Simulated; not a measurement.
Run report: Gd2GeMoO8, single-point calculation (part 1 of 2)

- system: Gd2GeMoO8 (I-4, 12 atoms in the cell)
- method: DFT PBEsol, scalar-relativistic, plane waves, PAW, spin-polarised

The structure derives from a Materials Project entry. Figures and captions count atoms from 1; the log counts them from 0 in places.

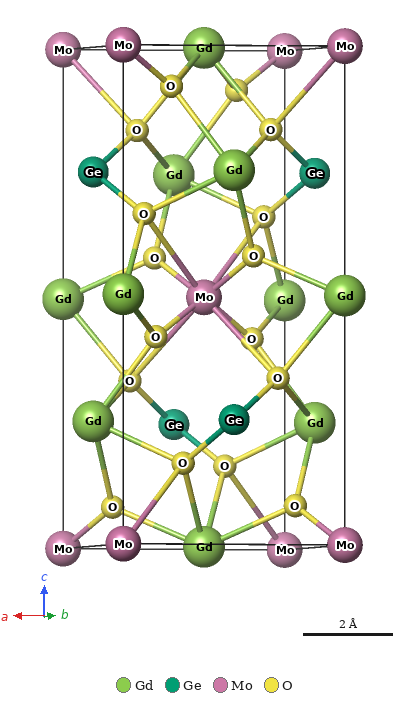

*The structure as given in the input (ball-and-stick view of the cell 2 times as large as that of the calculation, set on its symmetry axes, seen at an oblique angle). An atom can appear more than once, as a periodic image.*

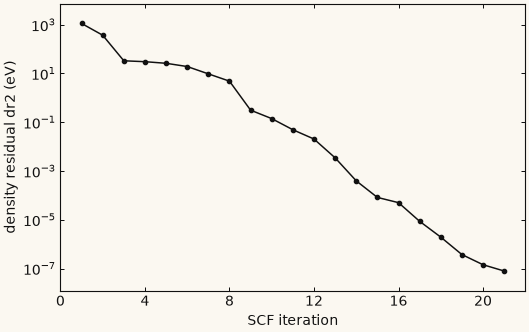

*Convergence of the self-consistent field: density residual dr2 against the SCF iteration.*

The residual falls at every step.

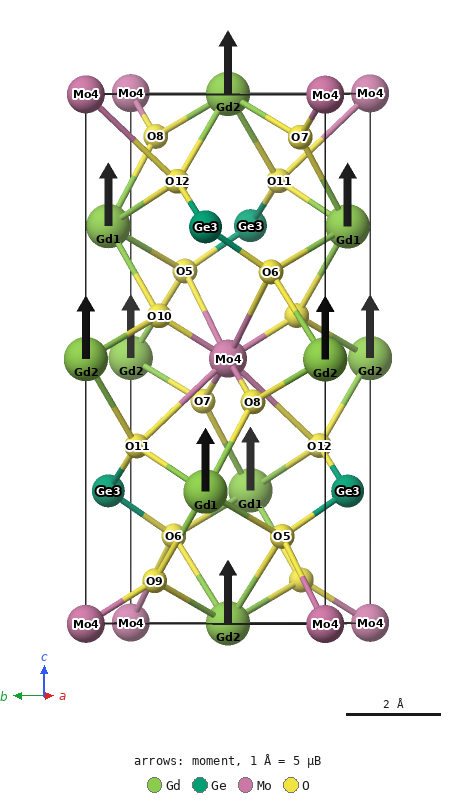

*Magnetic moments of the sites as black arrows (ball-and-stick view of the cell 2 times as large as that of the calculation, set on its symmetry axes, seen at an oblique angle; atoms are numbered from 1 in the order of the input); small moments hardly show. The run is collinear, so the axis drawn is arbitrary.*

Site moments: Gd1 (6.84 μB); Gd2 (6.83 μB). They are counted near the atoms and needn't add up to the moment of the cell.

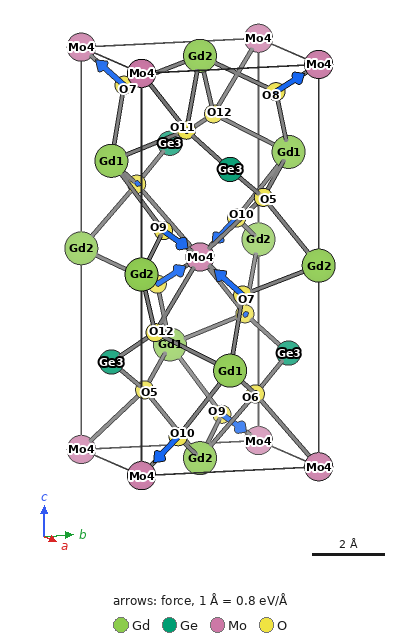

*Forces on the atoms as blue arrows (ball-and-stick view of the cell 2 times as large as that of the calculation, set on its symmetry axes, seen slightly off an axis; atoms are numbered from 1 in the order of the input).*

The largest act on O7, O8, O9, O10 (1.00 eV/Å). The geometry is not a stationary point of this energy.

The input that produced these results follows, with the program's output.

Input file
```yaml
crystal:
  lattice:
    - [-2.6068773, 2.6068773, 5.66739076]
    - [2.6068773, -2.6068773, 5.66739076]
    - [2.6068773, 2.6068773, -5.66739076]
  atoms:
    - { symbol: Gd, position: [0.75, 0.25, 0.5], spin: 7.0 }
    - { symbol: Gd, position: [0.5, 0.5, 0.0], spin: 7.0 }
    - { symbol: Ge, position: [0.25, 0.75, 0.5] }
    - { symbol: Mo, position: [0.0, 0.0, 0.0] }
    - { symbol: O, position: [0.407581, 0.500764, 0.57909] }
    - { symbol: O, position: [0.921674, 0.828491, 0.42091] }
    - { symbol: O, position: [0.072041, 0.17768, 0.411765] }
    - { symbol: O, position: [0.765915, 0.660276, 0.588235] }
    - { symbol: O, position: [0.82232, 0.234085, 0.894361] }
    - { symbol: O, position: [0.339724, 0.927959, 0.105639] }
    - { symbol: O, position: [0.171509, 0.592419, 0.093183] }
    - { symbol: O, position: [0.499236, 0.078326, 0.906817] }
basis:
  ecutwfc: 420
kpoints:
  mp_grid: { grid: [6, 6, 6] }
hamiltonian:
  xc: pbesol
scf:
  occupations: { method: gaussian, width: 0.1 }
  lower_state_search: "off"
output:
  forces: true
  stress: true
  eigenvalues: true
  populations: true
  hubbard: { sites: [{ species: Gd, l: f }] }
magnetization:
  spin_polarized: true
```

Run as:
```bash
dft run input.yaml --threads 8 --pin off --max-ram 14336MiB --backend cpu --events-out ev --progress --plain --runs-dir out
```

The program's output
```
Gd: projections on atomic orbitals take those of the free atom [Kr 4d10] 4f7 5s2 5p6 5d1 6s2, of charge +0.00 (hamiltonian.pseudopotentials.projection_atoms); the dataset's partial waves leave at most 2.5e-4 of an orbital's norm unspanned inside its sphere
Engine: dft, aarch64-unknown-linux-gnu
Pseudopotentials: kind: paw
Pseudopotential: Gd, paw, valence charge 18, recommended cutoff 420 eV (normal), Gd.paw
Pseudopotential: Ge, paw, valence charge 14, recommended cutoff 420 eV (normal), Ge.paw
Pseudopotential: Mo, paw, valence charge 14, recommended cutoff 420 eV (normal), Mo.paw
Pseudopotential: O, paw, valence charge 6, recommended cutoff 420 eV (normal), O.paw
Functional definition: PBEsol
  exchange = pbesol_x
  correlation = pbesol_c
Crystal: 12 atoms, lattice volume = 154.058 Å³
Basis set: ecut = 420 eV, 3043 PW (Γ), exchange–correlation on 96×96×96 points (8 copies of the dense FFT grid, shifted against one another)
Bands: 76, of which v1, the nominal top of the filled ones, is band 56 counted from 1 (55 counted from 0)
Symmetry: 4 space group operations
Space group: I-4 (ITA 82), of the structure as read, at distance tolerance 5.4e-5 Å
Magnetic group: BNS 82.39 (UNI 699), of the structure as read, at distance tolerance 5.4e-5 Å
k-points: 36 of 216 (time reversal used)
Non-local potential: Gd, projectors of the file, l = 0: 3, l = 1: 2, l = 2: 2, l = 3: 3
Non-local potential: Ge, projectors of the file, l = 0: 2, l = 1: 2, l = 2: 3, l = 3: 1
Non-local potential: Mo, projectors of the file, l = 0: 3, l = 1: 2, l = 2: 2, l = 3: 1
Non-local potential: O, projectors of the file, l = 0: 2, l = 1: 2, l = 2: 1
PAW form: soft (Blöchl's): semilocal exchange-correlation on the pseudo side does not see the compensation charge
PAW frozen core: Gd, regenerated for the run's functional, and the local potential with it (the file was generated under x = pbe(κ = 0.804, μ = 0.2195149727645171), c = pbe(β = 0.06672455060314922))
PAW frozen core: Ge, regenerated for the run's functional, and the local potential with it (the file was generated under x = pbe(κ = 0.804, μ = 0.2195149727645171), c = pbe(β = 0.06672455060314922))
PAW frozen core: Mo, regenerated for the run's functional, and the local potential with it (the file was generated under x = pbe(κ = 0.804, μ = 0.2195149727645171), c = pbe(β = 0.06672455060314922))
PAW frozen core: O, regenerated for the run's functional, and the local potential with it (the file was generated under x = pbe(κ = 0.804, μ = 0.2195149727645171), c = pbe(β = 0.06672455060314922))
PAW one-centre angular grid: Gd, 590 points (default); XC on 64 Gauss nodes
PAW one-centre angular grid: Ge, 590 points (default); XC on 64 Gauss nodes
PAW one-centre angular grid: Mo, 590 points (default); XC on 64 Gauss nodes
PAW one-centre angular grid: O, 110 points (default); XC on 64 Gauss nodes
Initial density: superposition of atomic densities (chi_scale 0.1, normalization cell, long waves kept (reshape's long-wave potential 0.02 eV rms))
Starting moments: Σ|m| = 14 μB on 2 of 12 sites
Initial wavefunctions: pseudopotential atomic-orbital guess
Functional: x = pbesol(κ = 0.804, μ = 0.12345679012345678), c = pbesol(β = 0.046)
```

Timing: the PBEsol single point behind this (12 atoms in its input) needed 33 s on 8 threads of Arm Neoverse V1, with a peak memory of 1.2 GiB. The host was shared with other jobs. The program was a development build.
